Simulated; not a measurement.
# CH₉NSi₂: single-point calculation

The run: single-point calculation of CH₉NSi₂ ((H3Si)2NMe). Method and program: RKS r2SCANh/def2-TZVP.

Some settings of this run were made unusual or wrong on purpose. The geometry comes from this level: r2SCAN-D4/def2-SVP. Figures and captions count atoms from 1; the log counts them from 0 in places.

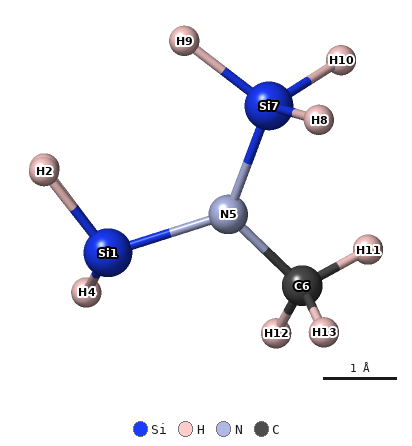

**Figure 1.** The structure (ball-and-stick view, seen at a tilt; atoms are numbered from 1 in the order of the input). Bond lengths as drawn: C–H 1.10 to 1.11 Å, C–N 1.47 Å, H–H 0.07 Å, H–Si 1.48 to 1.50 Å and N–Si 1.75 Å.

## Outcome

- outcome: converged
- total energy: −18263.7198 eV
- SCF solution under orbital rotations: stable
- largest force (length of the vector): 2850.650 eV/Å
- dipole moment: 2.16 D
- hardware: 4 threads of Arm Neoverse V2, 95 GiB of memory available, shared host
- wall time: 5.5 s (CPU time 19 s)
- peak memory: 0.49 GiB

This input holds a deliberate fault: two atoms are placed far too close. The run converged all the same; its numbers are those of the faulty input and shouldn't be used.

## Input
```yaml
crystal:
  periodic: [false, false, false]
  atoms:
    - {symbol: Si, position_ang: [0.281399, 1.694475, 0.123046]}
    - {symbol: H, position_ang: [1.113943, 2.105490, -1.026512]}
    - {symbol: H, position_ang: [1.063943, 2.105490, -1.076512]}
    - {symbol: H, position_ang: [-0.987496, 2.483446, 0.216730]}
    - {symbol: N, position_ang: [-0.097298, -0.004489, -0.018084]}
    - {symbol: C, position_ang: [-0.958774, -0.580042, 1.021317]}
    - {symbol: Si, position_ang: [0.648821, -1.123154, -1.132241]}
    - {symbol: H, position_ang: [1.611203, -2.055719, -0.457612]}
    - {symbol: H, position_ang: [1.382760, -0.341512, -2.167353]}
    - {symbol: H, position_ang: [-0.406312, -1.973974, -1.768582]}
    - {symbol: H, position_ang: [-1.506465, -1.458418, 0.637416]}
    - {symbol: H, position_ang: [-1.718632, 0.149450, 1.352122]}
    - {symbol: H, position_ang: [-0.393662, -0.903401, 1.916515]}
basis:
  gaussian: {orbitals: def2-TZVP, nuclear_model: gaussian}
hamiltonian: {xc: {name: r2SCANh}}
scf: {omitted_lower_state_checks: [starts]}
output: {forces: true}
```

Command:
```bash
dft run in.yaml --threads 4 --pin off --events-out ev --progress --plain --max-ram 3916MiB
```

## What the program printed
```
Functional definition: r2SCANh
  name "r2SCANh"
  cite "Bursch, Neugebauer, Ehlert & Grimme, J. Chem. Phys. 156, 134105 (2022) doi:10.1063/5.0086040"
  cite "Furness, Kaplan, Ning, Perdew & Sun, J. Phys. Chem. Lett. 11, 8208 (2020) doi:10.1021/acs.jpclett.0c02405"
  cite "Furness, Kaplan, Ning, Perdew & Sun, J. Phys. Chem. Lett. 11, 9248 (2020) doi:10.1021/acs.jpclett.0c03077"
  parent r2scan
  parameter a = 0.1
  parameter k0 = 0.174
  parameter k1 = 0.065
  parameter a1 = 4.9479
  exchange = (1 - a)*r2scan_x(k0 = k0, k1 = k1, a1 = a1) + a*exact_x
  correlation = r2scan_c
these checks for a lower state are left out or cut short: starts
1235 factors; their error is unknown
mean field evaluation 1: about -18254.3792 eV, gradient 6.5e1 eV
mean field evaluation 2: about -18228.3076 eV, gradient 1.2e2 eV
mean field evaluation 4: about -18263.6667 eV, gradient 6.7e0 eV
mean field evaluation 8: about -18263.7112 eV, gradient 2.4e-1 eV
mean field evaluation 16: about -18263.7198 eV, gradient 3.5e-4 eV
mean field -18263.71980375 eV, -671.1793231937 hartree, gradient 1.1e-5 eV, S^2 0.000000; 0 other end points of the search recorded, 0 dependent functions left out
the calculation of the forces begins
reference -18263.71981707 eV, -671.1793236834 hartree; 25, 25 occupied and 165, 165 virtual orbitals, 1235 factors
Total energy: -18263.71981707 eV, -671.1793236834 hartree
Atom 0 at     0.281399     1.694475     0.123046 Å, force    -0.160261    -0.802816     7.739261 eV/Å
Atom 1 at     1.113943     2.105490    -1.026512 Å, force  2014.767756     1.140317  2012.946248 eV/Å
Atom 2 at     1.063943     2.105490    -1.076512 Å, force -2013.855562    -0.388262 -2017.570812 eV/Å
Atom 3 at    -0.987496     2.483446     0.216730 Å, force    -0.552873     0.023982    -1.541859 eV/Å
Atom 4 at    -0.097298    -0.004489    -0.018084 Å, force     0.156117    -0.832217    -1.936107 eV/Å
Atom 5 at    -0.958774    -0.580042     1.021317 Å, force    -0.225761     0.155305     0.191681 eV/Å
Atom 6 at     0.648821    -1.123154    -1.132241 Å, force    -0.425507     0.036614     0.610563 eV/Å
Atom 7 at     1.611203    -2.055719    -0.457612 Å, force    -0.121451     0.169839    -0.131902 eV/Å
Atom 8 at     1.382760    -0.341512    -2.167353 Å, force    -0.069167     0.055833     0.090355 eV/Å
Atom 9 at    -0.406312    -1.973974    -1.768582 Å, force     0.176474     0.112114     0.005999 eV/Å
Atom 10 at    -1.506465    -1.458418     0.637416 Å, force     0.190479     0.316078     0.036527 eV/Å
Atom 11 at    -1.718632     0.149450     1.352122 Å, force     0.221337    -0.202907    -0.096824 eV/Å
Atom 12 at    -0.393662    -0.903401     1.916515 Å, force    -0.101580     0.216118    -0.343132 eV/Å
Dipole moment:    -0.145873    -0.115512    -0.409508 e Å
Checks for a lower state left out: starts
```
